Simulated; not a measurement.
# The substitutional impurity Bi_P in AgP2 (P2_1/c) at charge 0, part 2 of 2

How does the lattice of AgP2 (P2_1/c) respond to Bi_P at charge 0, and which states lie at the filling edge? The model is a cell of 48 host atoms with 1 P taken out and 1 Bi put in.

Plane-wave PAW DFT, PBEsol; relaxation and single points of a defect supercell.

So far: The structure; Geometry, PBEsol.

## 3. Levels and charges at this geometry

Level of this step: plane-wave PAW DFT, PBEsol; single point of a neutral defect supercell on the structure relaxed with PBEsol.

This run also reports how far each state near the gap is spread.

Input file q0.point/input.yaml:

```yaml
crystal:
  checkpoint: "../q0.relax.run"
  host: checkpoint
basis:
  ecutwfc: 420
  xc_grid: 2
hamiltonian:
  xc: pbesol
kpoints:
  mp_grid: { grid: [1, 1, 1] }
scf:
  occupations: { method: fixed }
  max_iter: 100
output:
  forces: true
  eigenvalues: true
  charged_corrections:
    epsilon: [[14.66, 0.0, -0.04], [0.0, 16.75, 0.0], [-0.04, 0.0, 15.66]]
    static_epsilon: [15.1, 17.79, 16.13]
    defect_position: [0.254873, 0.502088, 0.341216]
  eigenstates: { localisation: true }
  populations: true
  band_densities: [{ bands: [v1, v1] }, { bands: [c1, c1] }]
  write_density: true
  write_potential: true
  volumetric_format: npy
checkpoint:
  read: "../q0.relax.run"
  write: "../q0.point.run"
  compress: false
  write_wavefunctions: false
  write_every: 100000
```

Launch:

```console
> dft run input.yaml --threads 4 --pin off --max-ram 6594MiB --backend cpu --events-out ev --progress --plain --runs-dir out
```

Numbers of over 12 decimals in the logs are rounded to 6 here.

The log of the run:

```text
[...]
crystal.checkpoint: the structure is that of <dir>, a `relax` run, at its step 9: its result, under pbesol at a charge of 0 e; 48 atoms read, 0 with a starting moment; crystal.structure_sha256 for this input is
[...]
Crystal: 48 atoms, lattice volume = 876.677 Å³
Basis set: ecut = 420 eV, 17181 PW (Γ), exchange–correlation on 180×128×180 points (8 copies of the dense FFT grid, shifted against one another)
Bands: 285, of which v1, the nominal top of the filled ones, is band 237 counted from 1 (236 counted from 0)
Symmetry: 1 space group operations
[...]
k-points: 1
[...]
Stability of the state it starts from, as read at its close in the unpolarized treatment: not read negative (Ritz values of 1 − χ₀K, real part plus size of imaginary part, from 1.1 to 1.2, by its mixing steps under no symmetry)
[...]
SCF iter   1: F=—  HF=-155540.569852 eV  |F-HF|=—  |Δ(HF+E_count)|=         —  Δρ=1.32e-6  dr2=1.90e-8  ethr=1.27e-11  ⟨swp⟩=3.0  Hψ=711  notcnv=0
[...]
SCF iter   2: F=-155540.569852 eV  HF=-155540.569852 eV  |F-HF|=5.82e-11  |Δ(HF+E_count)|=   2.21e-9  Δρ=4.99e-7  dr2=3.55e-9  ethr=4.02e-12  ⟨swp⟩=9.0  Hψ=1760  notcnv=0
SCF 1 converged in 2 iterations: F = -155540.569852 eV  dr2 = 3.55e-9
[...]
SCF converged after 2 iterations
Free energy (F): -155540.569852 eV
[...]
Internal energy: -155540.569852 eV  (E = F + TS)
E sigma→0 (E₀):  -155540.569852 eV
Fermi energy:    10.606522 eV
[...]
--- Forces (eV/Å), atoms counted from 1 ---
  atom   1  Ag     0.00015011    -0.00139195     0.00016276
  atom   2  Ag     0.00084737     0.00482359    -0.00153062
  [... 2 atoms left out ...]
  atom   5  Ag     0.00212401    -0.00029272    -0.00287224
  [... 10 atoms left out ...]
  atom  16  Ag    -0.00300637     0.00733440    -0.00543067
  [... 4 atoms left out ...]
  atom  21  P     -0.00745303     0.00626307    -0.00225265
  [... 5 atoms left out ...]
  atom  27  P     -0.00672239     0.00528230    -0.00298271
  [... 2 atoms left out ...]
  atom  30  Bi     0.00468939    -0.00396001     0.00255407
  [... 3 atoms left out ...]
  atom  34  P      0.00282491     0.00337225    -0.00354526
  [... 2 atoms left out ...]
  atom  37  P     -0.00012572     0.01031506    -0.00180534
  [... 3 atoms left out ...]
  atom  41  P      0.00042813    -0.00129403    -0.00377037
  [... 4 atoms left out ...]
  atom  46  P     -0.00433985    -0.00171666     0.00176754
  [... 2 atoms left out ...]
  max |Σ_I F_I| component: 2.40e-6 eV/Å
--- Band table (eV) ---
[...]
--- Löwdin populations: 48 sites ---
  site symbol       q [e]
     0     Ag     18.4566
     1     Ag     18.4477
  [... 2 atoms left out ...]
     4     Ag     18.4494
  [... 10 atoms left out ...]
    15     Ag     18.5008
  [... 4 atoms left out ...]
    20      P      5.0598
  [... 5 atoms left out ...]
    26      P      4.9243
  [... 2 atoms left out ...]
    29     Bi     14.6973
  [... 3 atoms left out ...]
    33      P      5.3970
  [... 2 atoms left out ...]
    36      P      5.4210
  [... 3 atoms left out ...]
    40      P      5.2877
  [... 4 atoms left out ...]
    45      P      5.2895
  [... 2 atoms left out ...]
  spilling = 0.010401 (of n_electrons = 474.000000)
--- Band densities, each state counted as filled ---
  window                                       electrons  max residual (eV)  cut levels
  bands: [v1, v1]                               2.000000             1.3e-9           0
  bands: [c1, c1]                               2.000000             2.3e-5           0
```

The job ended after 2.7 s (4 threads of AMD EPYC 9R45, shared host; peak memory 1.2 GiB; 9.1 s of CPU time).

States next to the filling edge at the first k-point, on the run's own zero (eigenstates.tsv). The participation number counts the atoms that a state is spread over, of 48; bands count from 0.

```csv
spin,band,energy (eV),occupation,participation,largest share on,share
both,231,9.955,2.00,35.1,P35,0.07
both,232,10.011,2.00,30.6,P39,0.08
both,233,10.098,2.00,36.4,P47,0.06
both,234,10.370,2.00,41.1,P18,0.05
both,235,10.499,2.00,39.5,P48,0.05
both,236,10.607,2.00,43.4,P21,0.05
both,237,11.695,0.00,45.4,P20,0.03
both,238,11.859,0.00,38.1,P42,0.06
both,239,11.900,0.00,41.4,P26,0.05
both,240,11.918,0.00,40.5,P24,0.04
both,241,11.976,0.00,41.8,P21,0.04
```

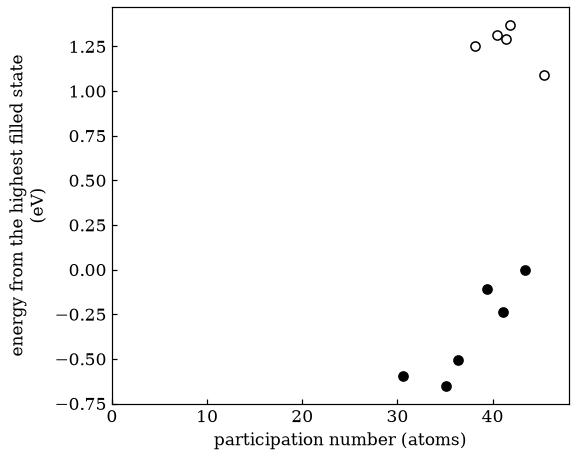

States next to the filling edge at the first k-point: energy against spread. Filled marks are occupied, open marks empty.

Under PBEsol at the zone centre alone, the highest filled state is spread over 43 of 48 atoms, and the lowest empty one, 1.09 eV above it, is spread over 45 of 48 atoms.

Valence electrons by atom (Löwdin), nearest atoms first, with the excess over far atoms of the same element, which can also hold differences between inequivalent host sites (the log counts sites from 0):

```csv
atom,distance from the centre (Å),electrons,excess
Bi30,0.35,14.697,-
P37,2.40,5.421,0.306
P21,2.44,5.060,-0.055
P34,2.50,5.397,0.282
Ag16,3.17,18.501,0.047
P46,3.44,5.289,0.175
Ag1,3.48,18.457,0.003
P27,3.49,4.924,-0.190
```

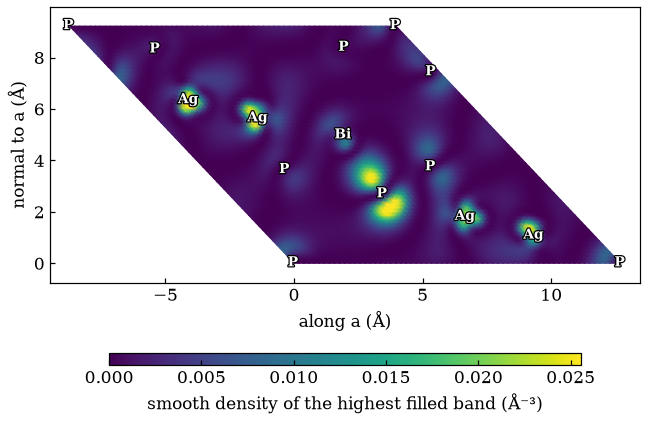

Smooth density of the highest filled band in the ac plane at fractional y = 0.505, through the centre, with atoms of Ag and P and Bi within 0.45 Å of it.

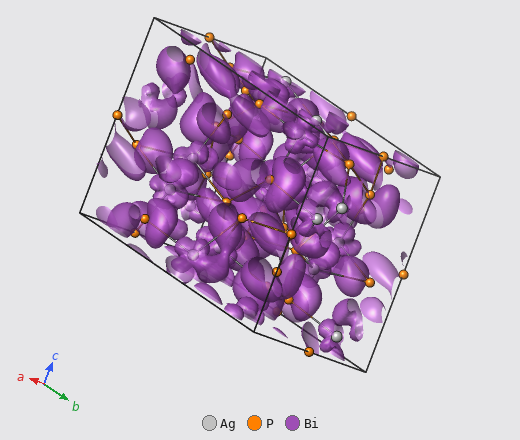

Surface of smooth density of the highest filled band = 0.0035 Å⁻³, which holds about 70 % of the integral of its size. Bonds to atoms that aren't drawn are left out.

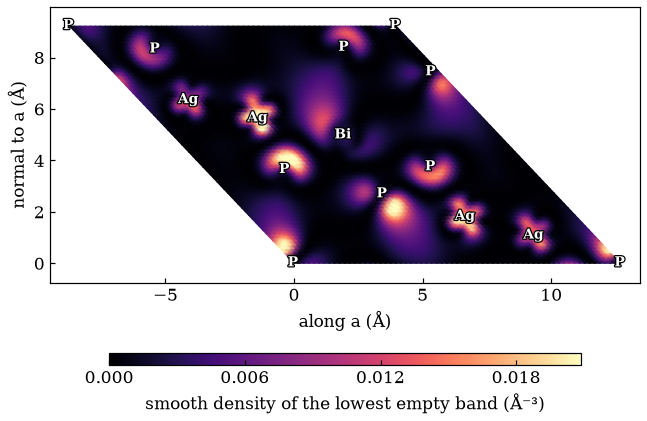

Smooth density of the lowest empty band in the ac plane at fractional y = 0.505, through the centre, with atoms of Ag and P and Bi within 0.45 Å of it.

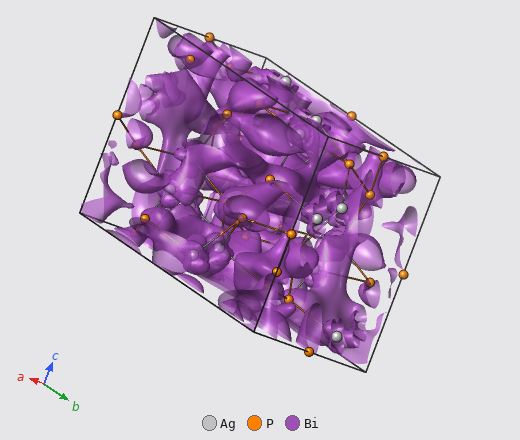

Surface of smooth density of the lowest empty band = 0.0028 Å⁻³, which holds about 70 % of the integral of its size. Bonds to atoms that aren't drawn are left out.

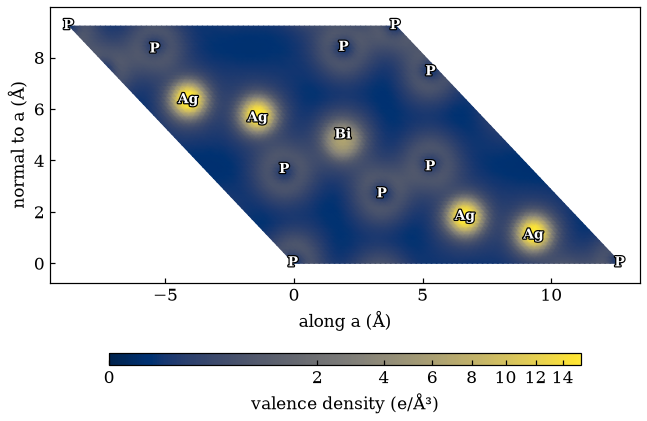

Valence density in the ac plane at fractional y = 0.505, through the centre, with atoms of Ag and P and Bi within 0.45 Å of it. It is the smooth field of the valence electrons, not physical close to the nuclei. The colour scale is stretched toward low values.

## 4. Summary of results

- charge: 0
- total moment: none, the run has no spin polarisation
- energy gained in the first finished relaxation of this state as set up: 4.90 eV, from the randomly displaced start
- largest displacement from the ideal sites: 0.72 Å
- neighbours of Bi30: P 2.58, P 2.58, P 2.63, Ag 2.85, P 3.40, Ag 3.47, Ag 3.52 Å
- move of Bi30 off its site: 0.35 Å
- highest filled state at the first k-point: spread over 43 of 48 atoms
- lowest empty state at the first k-point: 1.09 eV above it, spread over 45 of 48 atoms

At charge 0 the cell relaxes by 4.90 eV from its start (a figure that depends in part on that start) in its first finished relaxation; after the last one (PBEsol) atoms stand up to 0.72 Å from the ideal sites; at the first k-point the highest filled state is spread over 43 of 48 atoms and the lowest empty one lies 1.09 eV above it. The energy fell by 4.904 eV from the randomly displaced start; against the sites as typed, Ag16 ends farthest off, by 0.72 Å, once the mean shift is taken out. Limits: sampling at the zone centre alone can move energies of charged and open-shell states by tenths of an eV or more in cells of this size; PBEsol makes the gap too small and tends to spread out bound carriers; spin–orbit coupling, which can matter with heavy atoms, is left out.

[Logs are printed without paths, hosts, clocks, repeated set-up lines and the standing remarks that a program may print on its own settings, such as how far it seeks lower states.]

[Hosts, paths, dates, database ids (printed as entryN), source tags and the programs' standing remarks are cut or masked in the printed files.]

[A defect's name tells the site on which it was built; relaxed atoms can leave that site.]

[For some hosts the program warned that the k-mesh of the response run may be too coarse for force constants and the static dielectric constant; such warnings are not shown here.]
